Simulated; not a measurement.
# Band structures of AgCl and AgBr

AgCl and AgBr in one structure type (Fm3̄m), both from an LDA calculation with spin–orbit coupling by the program. They differ in one element alone, Cl and Br, which stand in one column of the periodic table. Each panel has its zero at its own valence-band top.

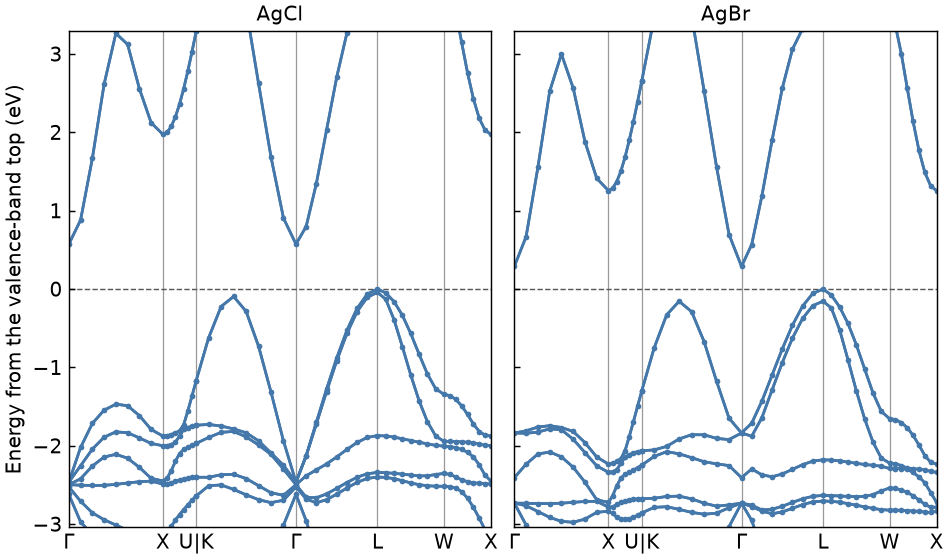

| compound | a (Å) | gap on the path (eV) | kind | valence top | conduction bottom |
| --- | --- | --- | --- | --- | --- |
| AgCl | 5.47 | 0.57 | indirect | L | Γ |
| AgBr | 5.74 | 0.29 | indirect | L | Γ |

From AgCl to AgBr the gap falls, from 0.57 to 0.29 eV. Both gaps are indirect on this path. Spin–orbit coupling is included.

What the underlying runs cost (LDA, spin-orbit, 2 atoms, cutoff 420 eV), on shared hosts:

| run | formula | k-mesh | dense mesh | hardware | wall time |
| --- | --- | --- | --- | --- | --- |
| SCF | AgCl | 8×8×8 | – | 4 threads of Arm Neoverse V1 | 3.1 s |
| SCF, dense-mesh levels and bands, from a saved state | AgCl | 8×8×8 | 16×16×16 | 4 threads of Arm Neoverse V1 | 20 s |
| SCF | AgBr | 10×10×10 | – | 4 threads of Arm Neoverse V2 | 4.2 s |
| SCF, dense-mesh levels and bands, from a saved state | AgBr | 10×10×10 | 14×14×14 | 4 threads of Arm Neoverse V2 | 16 s |
